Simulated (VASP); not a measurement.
# InBi under strain, part 2 of 4

How does the pressure of InBi answer to a change of volume? The bands are shown for each cell. All runs use PBEsol. The start is a cell from a database of measured crystal structures.

VASP 6.6.1; PBEsol; plane waves and PAW (In_d, Bi_d).

Still holding for the runs below: The k-mesh is coarse for a metal. Spin-orbit coupling is off here; with elements this heavy it splits and shifts levels by tenths of an eV or more.

So far, pressure (GPa): step 2 (reference run) -1.20; step 3 (bands, cell as listed) -1.19.

**4. Bands, volume times 1.04**

The cell is expanded evenly, with fractional positions held.

Contents of INCAR:

```
SYSTEM = InBi
PREC = Accurate
ENCUT = 400
EDIFF = 1E-06
NELM = 100
ISMEAR = -1
SIGMA = 0.05
LREAL = .FALSE.
ALGO = Normal
GGA = PS
NBANDS = 42
LORBIT = 11
LWAVE = .FALSE.
LCHARG = .FALSE.
KPAR = 4
```

Contents of POSCAR:

```
InBi
1.0
    5.0708628161      0.0000000000      0.0000000000
    0.0000000000      5.0708628161      0.0000000000
    0.0000000000      0.0000000000      4.8337835156
In Bi
2 2
Direct
    0.0000000000      0.0000000000      0.0000000000
    0.5000000000      0.5000000000      0.0000000000
    0.0000000000      0.5000000000      0.3930000000
    0.5000000000      0.0000000000      0.6070000000
```

Contents of KPOINTS:

```
Automatic mesh
0
Gamma
6 6 6
0 0 0
```

Contents of KPOINTS_OPT:

```
Line mode
16
Line-mode
Reciprocal
  0.00000000   0.00000000   0.00000000 GAMMA
  0.00000000   0.50000000   0.00000000 X

  0.00000000   0.50000000   0.00000000 X
  0.50000000   0.50000000   0.00000000 M

  0.50000000   0.50000000   0.00000000 M
  0.00000000   0.00000000   0.00000000 GAMMA

  0.00000000   0.00000000   0.00000000 GAMMA
  0.00000000   0.00000000   0.50000000 Z

  0.00000000   0.00000000   0.50000000 Z
  0.00000000   0.50000000   0.50000000 R

  0.00000000   0.50000000   0.50000000 R
  0.50000000   0.50000000   0.50000000 A

  0.50000000   0.50000000   0.50000000 A
  0.00000000   0.00000000   0.50000000 Z

  0.00000000   0.50000000   0.00000000 X
  0.00000000   0.50000000   0.50000000 R

  0.50000000   0.50000000   0.00000000 M
  0.50000000   0.50000000   0.50000000 A
```

The projector-augmented-wave data sets are In_d and Bi_d (PBE family, release 64).

The run is started by

```sh
$ mpirun -np 4 vasp_std
```

What it wrote:

```text
[... set-up lines as in an earlier step ...]
 entering main loop
       N       E                     dE             d eps       ncg     rms          rms(c)
DAV:   1     0.578416005943E+03    0.57842E+03   -0.23411E+04  3376   0.145E+03
DAV:   2     0.554874271401E+02   -0.52293E+03   -0.50940E+03  3368   0.425E+02
DAV:   3    -0.113395514458E+02   -0.66827E+02   -0.65821E+02  3808   0.171E+02
DAV:   4    -0.145050907681E+02   -0.31655E+01   -0.31581E+01  4012   0.399E+01
DAV:   5    -0.146875686088E+02   -0.18248E+00   -0.18246E+00  5346   0.811E+00    0.297E+00
DAV:   6    -0.146095240471E+02    0.78045E-01   -0.15396E-01  4342   0.413E+00    0.154E+00
DAV:   7    -0.145936263257E+02    0.15898E-01   -0.57887E-02  4604   0.208E+00    0.368E-01
DAV:   8    -0.145930429863E+02    0.58334E-03   -0.71825E-03  4580   0.765E-01    0.111E-01
DAV:   9    -0.145930482072E+02   -0.52208E-05   -0.45849E-04  5214   0.154E-01    0.320E-02
DAV:  10    -0.145930460543E+02    0.21529E-05   -0.34656E-05  4730   0.491E-02    0.996E-03
DAV:  11    -0.145930452827E+02    0.77158E-06   -0.24338E-06  3244   0.954E-03
   1 F= -.14593045E+02 E0= -.14588673E+02  d E =-.874481E-02
 Start KPOINTS_OPT (optional k-point list driver)
k-point batch [1-40\144]
       N       E                     dE             ncg
DAV:   1     0.580227890594E+04   -0.28730E+05     3394
DAV:   2    -0.150792363979E+05   -0.20882E+05     3376
DAV:   3    -0.177976354532E+05   -0.27184E+04     3854
DAV:   4    -0.179289165500E+05   -0.13128E+03     3890
DAV:   5    -0.179367169268E+05   -0.78004E+01     5384
DAV:   6    -0.179368086778E+05   -0.91751E-01     4872
DAV:   7    -0.179368117499E+05   -0.30721E-02     5168
DAV:   8    -0.179368118537E+05   -0.10380E-03     4918
DAV:   9    -0.179368118566E+05   -0.29205E-05     2624
DAV:  10    -0.179368118575E+05   -0.84809E-06     2266
[...]
k-point batch [121-144\144]
       N       E                     dE             ncg
DAV:   1     0.198780921097E+05   -0.29772E+05     2024
DAV:   2     0.733089290592E+04   -0.12547E+05     2024
DAV:   3     0.573418754251E+04   -0.15967E+04     2370
DAV:   4     0.566216400769E+04   -0.72024E+02     2430
DAV:   5     0.565778023067E+04   -0.43838E+01     3232
DAV:   6     0.565772575611E+04   -0.54475E-01     2966
DAV:   7     0.565772377563E+04   -0.19805E-02     3112
DAV:   8     0.565772371424E+04   -0.61389E-04     3026
DAV:   9     0.565772371222E+04   -0.20145E-05     1648
DAV:  10     0.565772371175E+04   -0.47511E-06     1436
```

Wall time 91 s (4 MPI ranks of AMD EPYC 7R43, shared host); peak memory 1.2 GiB.

Parts of OUTCAR (step 4):

```text
  LATTYP: Found a simple tetragonal cell.
 ALAT       =     5.0708628161
 C/A-ratio  =     0.9532467532

 Found     40 irreducible k-points:

   ENCUT  =  400.0 eV  29.40 Ry    5.42 a.u.   8.27  8.27  7.88*2*pi/ulx,y,z

   NELECT =      56.0000    total number of electrons

 E-fermi :   6.3768

 k-point     1 :       0.0000    0.0000    0.0000
  band No.  band energies     occupation
    ...
     23       2.0688      2.00000
     24       3.2078      2.00000
     25       3.2078      2.00000
     26       3.5625      2.00000
     27       4.5928      2.00000
     28       7.1139      0.00000
     29       7.3647      0.00000
     30       7.3647      0.00000
     31       9.7676      0.00000
     32       9.7676      0.00000
    ...

 k-point     2 :       0.1667    0.0000    0.0000
  band No.  band energies     occupation
    ...
     24       2.2484      2.00000
     25       3.3913      2.00000
     26       4.4928      2.00000
     27       5.2477      2.00000
     28       6.0363      1.99780
     29       6.8616      0.00012
     30       8.3066      0.00000
     31       8.7517      0.00000
     32       9.5771      0.00000
     33       9.9295      0.00000
    ...

  Total       -2.5119595     -2.5119595     -1.5108550      0.0000000      0.0000000      0.0000000
  in kB      -32.3796604    -32.3796604    -19.4752232      0.0000000      0.0000000      0.0000000
  external PRESSURE =     -28.0781813 kB  Pullay stress =       0.0000000 kB

  energy-cutoff  :      400.00
  volume of cell :      124.29
      direct lattice vectors                 reciprocal lattice vectors
     5.070862816  0.000000000  0.000000000     0.197205098  0.000000000  0.000000000
     0.000000000  5.070862816  0.000000000     0.000000000  0.197205098  0.000000000
     0.000000000  0.000000000  4.833783516     0.000000000  0.000000000  0.206877283

 POSITION                                       TOTAL-FORCE (eV/Angst)
 -----------------------------------------------------------------------------------
      0.00000      0.00000      0.00000         0.000000     -0.000000      0.000000
      2.53543      2.53543      0.00000        -0.000000      0.000000      0.000000
      0.00000      2.53543      1.89968         0.000000      0.000000     -0.052310
      2.53543      0.00000      2.93411        -0.000000      0.000000      0.052310
 -----------------------------------------------------------------------------------
    total drift:                                0.000000      0.000000      0.000000

  FREE ENERGIE OF THE ION-ELECTRON SYSTEM (eV)
  ---------------------------------------------------
  free  energy   TOTEN  =       -14.5930452827 eV

  energy  without entropy=      -14.5843004684  energy(sigma->0) =      -14.58867288

 total charge
# of ion       s       p       d       tot
------------------------------------------
    1        0.977   0.474   9.853  11.304
    2        0.977   0.474   9.853  11.304
    3        1.529   1.325   9.908  12.762
    4        1.529   1.325   9.908  12.762
--------------------------------------------------
tot          5.012   3.599  39.521  48.132

[... 5 parts as in an earlier step ...]

[... 6 further parts left out ...]
```

Numbers from this step:

| Property | Result |
| --- | --- |
| free energy (TOTEN) | -14.59 eV |
| energy at zero smearing | -14.59 eV |
| Fermi energy | 6.377 eV |
| pressure | -2.808 GPa |

The electronic bands at the labelled points (eV, zero at the Fermi level; # counts the bands kept):

| point | #3 | #4 | #5 | #6 | #7 | #8 | #9 | #10 |
| --- | --- | --- | --- | --- | --- | --- | --- | --- |
| Γ | -3.17 | -2.81 | -1.78 | 0.74 | 0.99 | 0.99 | 3.39 | 3.39 |
| X | -1.61 | -1.61 | -1.52 | -1.52 | 1.48 | 1.48 | 2.67 | 2.67 |
| M | -0.85 | -0.85 | 0.37 | 0.37 | 0.80 | 0.80 | 0.89 | 0.89 |
| Γ | -3.17 | -2.81 | -1.78 | 0.74 | 0.99 | 0.99 | 3.39 | 3.39 |
| Z | -1.72 | -1.72 | -1.05 | -1.05 | -0.95 | 1.03 | 2.65 | 3.46 |
| R | -1.18 | -1.18 | -0.78 | -0.78 | -0.10 | -0.10 | 1.93 | 1.93 |
| A | -3.85 | -3.85 | -3.43 | -3.43 | 3.94 | 3.94 | 5.74 | 5.74 |
| Z | -1.72 | -1.72 | -1.05 | -1.05 | -0.95 | 1.03 | 2.65 | 3.46 |
| jump to X | -1.61 | -1.61 | -1.52 | -1.52 | 1.48 | 1.48 | 2.67 | 2.67 |
| R | -1.18 | -1.18 | -0.78 | -0.78 | -0.10 | -0.10 | 1.93 | 1.93 |
| jump to M | -0.85 | -0.85 | 0.37 | 0.37 | 0.80 | 0.80 | 0.89 | 0.89 |
| A | -3.85 | -3.85 | -3.43 | -3.43 | 3.94 | 3.94 | 5.74 | 5.74 |

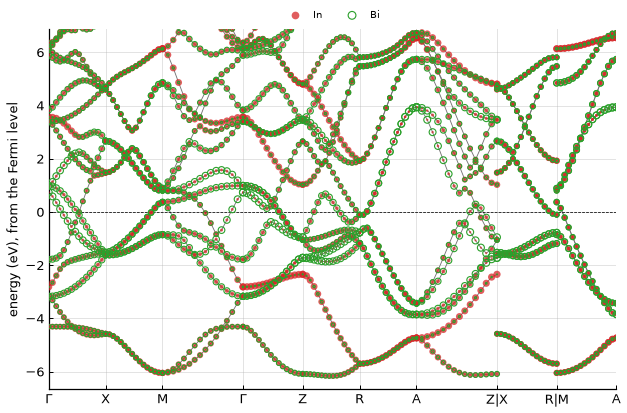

Electronic bands along the path; dots are coloured as in the legend, and their area grows with the weight.

Force by atom:

| atom | x (eV/Å) | y (eV/Å) | z (eV/Å) | size |
| --- | --- | --- | --- | --- |
| In1 | 0.0000 | 0.0000 | 0.0000 | 0.0000 |
| In2 | 0.0000 | 0.0000 | 0.0000 | 0.0000 |
| Bi3 | 0.0000 | 0.0000 | -0.0523 | 0.0523 |
| Bi4 | 0.0000 | 0.0000 | 0.0523 | 0.0523 |

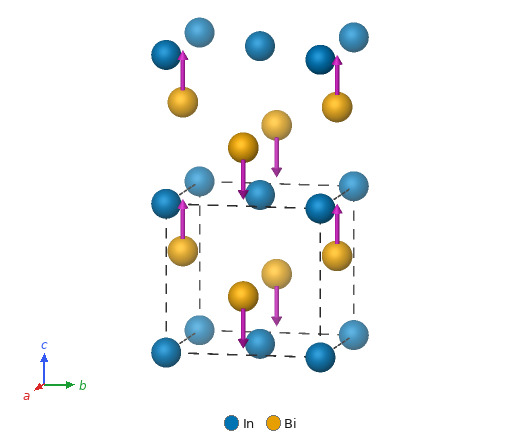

Force as arrows, the longest 0.0523 eV/Å. 1×1×2 cells are drawn. Some periodic images of atoms are drawn too.

 The pressure is -2.81 GPa.

**5. Bands, volume times 1.08**

The cell is expanded evenly, with fractional positions held.

INCAR is that of step 4.

Contents of POSCAR:

```
InBi
1.0
    5.1350577679      0.0000000000      0.0000000000
    0.0000000000      5.1350577679      0.0000000000
    0.0000000000      0.0000000000      4.8949771450
In Bi
2 2
Direct
    0.0000000000      0.0000000000      0.0000000000
    0.5000000000      0.5000000000      0.0000000000
    0.0000000000      0.5000000000      0.3930000000
    0.5000000000      0.0000000000      0.6070000000
```

KPOINTS is that of step 4.

KPOINTS_OPT is that of step 4.

The run is started by

```sh
$ mpirun -np 4 vasp_std
```

What it wrote:

```text
[... set-up lines as in an earlier step ...]
 entering main loop
       N       E                     dE             d eps       ncg     rms          rms(c)
DAV:   1     0.579233075985E+03    0.57923E+03   -0.23450E+04  3384   0.143E+03
DAV:   2     0.562031575804E+02   -0.52303E+03   -0.50914E+03  3384   0.424E+02
DAV:   3    -0.111932733223E+02   -0.67396E+02   -0.66478E+02  3848   0.171E+02
DAV:   4    -0.143891530974E+02   -0.31959E+01   -0.31888E+01  3960   0.400E+01
DAV:   5    -0.145824164454E+02   -0.19326E+00   -0.19324E+00  5516   0.834E+00    0.273E+00
DAV:   6    -0.145079002158E+02    0.74516E-01   -0.14163E-01  4324   0.395E+00    0.144E+00
DAV:   7    -0.144932344286E+02    0.14666E-01   -0.56565E-02  4594   0.201E+00    0.358E-01
DAV:   8    -0.144927532875E+02    0.48114E-03   -0.67850E-03  4482   0.743E-01    0.108E-01
DAV:   9    -0.144927677552E+02   -0.14468E-04   -0.44483E-04  5184   0.147E-01    0.324E-02
DAV:  10    -0.144927650702E+02    0.26850E-05   -0.35459E-05  4604   0.489E-02    0.979E-03
DAV:  11    -0.144927645615E+02    0.50862E-06   -0.26909E-06  3292   0.969E-03
   1 F= -.14492765E+02 E0= -.14488374E+02  d E =-.878141E-02
 Start KPOINTS_OPT (optional k-point list driver)
k-point batch [1-40\144]
       N       E                     dE             ncg
DAV:   1     0.486011148517E+04   -0.28893E+05     3384
DAV:   2    -0.159848848087E+05   -0.20845E+05     3392
DAV:   3    -0.186405535533E+05   -0.26557E+04     3844
DAV:   4    -0.187679604625E+05   -0.12741E+03     3818
DAV:   5    -0.187757208130E+05   -0.77604E+01     5392
DAV:   6    -0.187758184451E+05   -0.97632E-01     4920
DAV:   7    -0.187758215114E+05   -0.30663E-02     5136
DAV:   8    -0.187758216120E+05   -0.10061E-03     5002
DAV:   9    -0.187758216151E+05   -0.30883E-05     2618
DAV:  10    -0.187758216159E+05   -0.79506E-06     2230
[...]
k-point batch [121-144\144]
       N       E                     dE             ncg
DAV:   1     0.190436153792E+05   -0.29154E+05     2024
DAV:   2     0.657253632431E+04   -0.12471E+05     2016
DAV:   3     0.499159702115E+04   -0.15809E+04     2384
DAV:   4     0.491929432589E+04   -0.72303E+02     2420
DAV:   5     0.491486626312E+04   -0.44281E+01     3280
DAV:   6     0.491481842249E+04   -0.47841E-01     2934
DAV:   7     0.491481666250E+04   -0.17600E-02     3096
DAV:   8     0.491481660723E+04   -0.55271E-04     3036
DAV:   9     0.491481660568E+04   -0.15455E-05     1592
DAV:  10     0.491481660522E+04   -0.46532E-06     1458
```

Run time: 97 s. Hardware: 4 MPI ranks; peak memory 1.2 GiB.

From OUTCAR (step 5):

```text
   ENCUT  =  400.0 eV  29.40 Ry    5.42 a.u.   8.37  8.37  7.98*2*pi/ulx,y,z

   NELECT =      56.0000    total number of electrons

 E-fermi :   5.9699

 k-point     1 :       0.0000    0.0000    0.0000
  band No.  band energies     occupation
    ...
     23       1.6443      2.00000
     24       2.9485      2.00000
     25       2.9485      2.00000
     26       3.1336      2.00000
     27       4.2767      2.00000
     28       6.6522      0.00000
     29       6.9215      0.00000
     30       6.9215      0.00000
     31       9.3015      0.00000
     32       9.3015      0.00000
    ...

  Total       -3.6420686     -3.6420686     -2.5618319      0.0000000     -0.0000000      0.0000000
  in kB      -45.2082159    -45.2082159    -31.7994694      0.0000000     -0.0000000      0.0000000
  external PRESSURE =     -40.7386338 kB  Pullay stress =       0.0000000 kB

 POSITION                                       TOTAL-FORCE (eV/Angst)
 -----------------------------------------------------------------------------------
      0.00000      0.00000      0.00000         0.000000     -0.000000      0.000000
      2.56753      2.56753      0.00000        -0.000000      0.000000      0.000000
      0.00000      2.56753      1.92373         0.000000      0.000000     -0.142521
      2.56753      0.00000      2.97125        -0.000000      0.000000      0.142521
 -----------------------------------------------------------------------------------
    total drift:                                0.000000      0.000000      0.000000

  FREE ENERGIE OF THE ION-ELECTRON SYSTEM (eV)
  ---------------------------------------------------
  free  energy   TOTEN  =       -14.4927645615 eV

  energy  without entropy=      -14.4839831518  energy(sigma->0) =      -14.48837386

[... 5 parts as in an earlier step ...]

[... 11 further parts left out ...]
```

Numbers from this step:

```
free energy (TOTEN)     : -14.49 eV
energy at zero smearing : -14.49 eV
Fermi energy            : 5.970 eV
pressure                : -4.074 GPa
```

Electronic bands along the path, in eV, zero at the Fermi level; # counts the bands kept:

| point | #3 | #4 | #5 | #6 | #7 | #8 | #9 | #10 |
| --- | --- | --- | --- | --- | --- | --- | --- | --- |
| Γ | -3.02 | -2.84 | -1.69 | 0.68 | 0.95 | 0.95 | 3.33 | 3.33 |
| X | -1.53 | -1.53 | -1.46 | -1.46 | 1.52 | 1.52 | 2.50 | 2.50 |
| M | -0.82 | -0.82 | 0.38 | 0.38 | 0.72 | 0.72 | 0.89 | 0.89 |
| Γ | -3.02 | -2.84 | -1.69 | 0.68 | 0.95 | 0.95 | 3.33 | 3.33 |
| Z | -1.65 | -1.65 | -0.98 | -0.98 | -0.90 | 1.08 | 2.51 | 3.22 |
| R | -1.17 | -1.17 | -0.74 | -0.74 | -0.13 | -0.13 | 1.94 | 1.94 |
| A | -3.67 | -3.67 | -3.27 | -3.27 | 3.73 | 3.73 | 5.53 | 5.53 |
| Z | -1.65 | -1.65 | -0.98 | -0.98 | -0.90 | 1.08 | 2.51 | 3.22 |
| jump to X | -1.53 | -1.53 | -1.46 | -1.46 | 1.52 | 1.52 | 2.50 | 2.50 |
| R | -1.17 | -1.17 | -0.74 | -0.74 | -0.13 | -0.13 | 1.94 | 1.94 |
| jump to M | -0.82 | -0.82 | 0.38 | 0.38 | 0.72 | 0.72 | 0.89 | 0.89 |
| A | -3.67 | -3.67 | -3.27 | -3.27 | 3.73 | 3.73 | 5.53 | 5.53 |

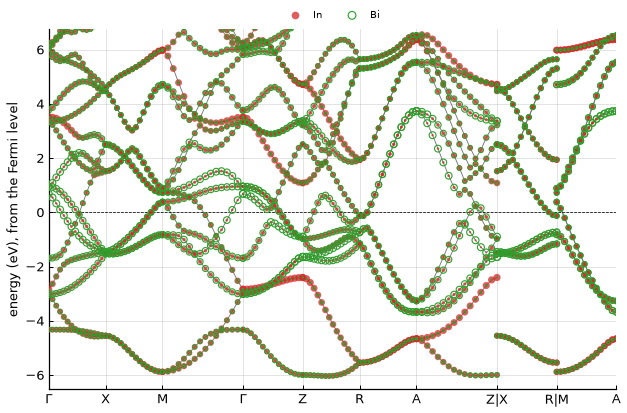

Electronic bands along the path; dots are coloured as in the legend, and their area grows with the weight.

Force by atom:

| atom | x (eV/Å) | y (eV/Å) | z (eV/Å) | size |
| --- | --- | --- | --- | --- |
| In1 | 0.000 | 0.000 | 0.000 | 0.000 |
| In2 | 0.000 | 0.000 | 0.000 | 0.000 |
| Bi3 | 0.000 | 0.000 | -0.143 | 0.143 |
| Bi4 | 0.000 | 0.000 | 0.143 | 0.143 |

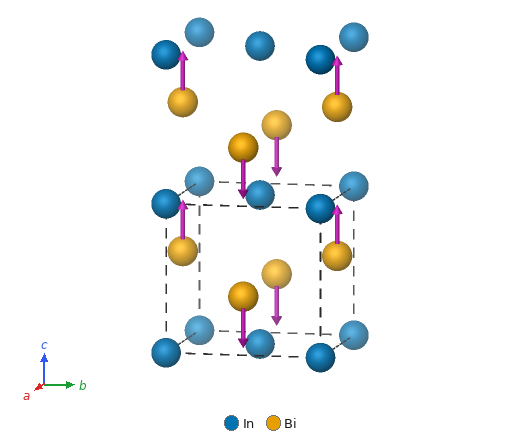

Force as arrows, the longest 0.143 eV/Å. 1×1×2 cells are drawn. Some periodic images of atoms are drawn too.

 The pressure is -4.07 GPa.

(Part 2 of 4 ends here.)

[Lines on the potential files, build, host, timing and source positions are cut from VASP's logs without a mark.]

[Logs are printed without paths, hosts, clocks, repeated set-up lines and the standing remarks that a program may print on its own settings, such as how far it seeks lower states.]

[Hosts, paths, dates, database ids (printed as entryN), source tags and the programs' standing remarks are cut or masked in the printed files.]

[A measured line is paired with the nearest computed mode of its activity, which favours agreement.]

[In band tables of VASP the shares of atoms and orbitals are scaled to a sum of 1 inside the atoms' spheres.]
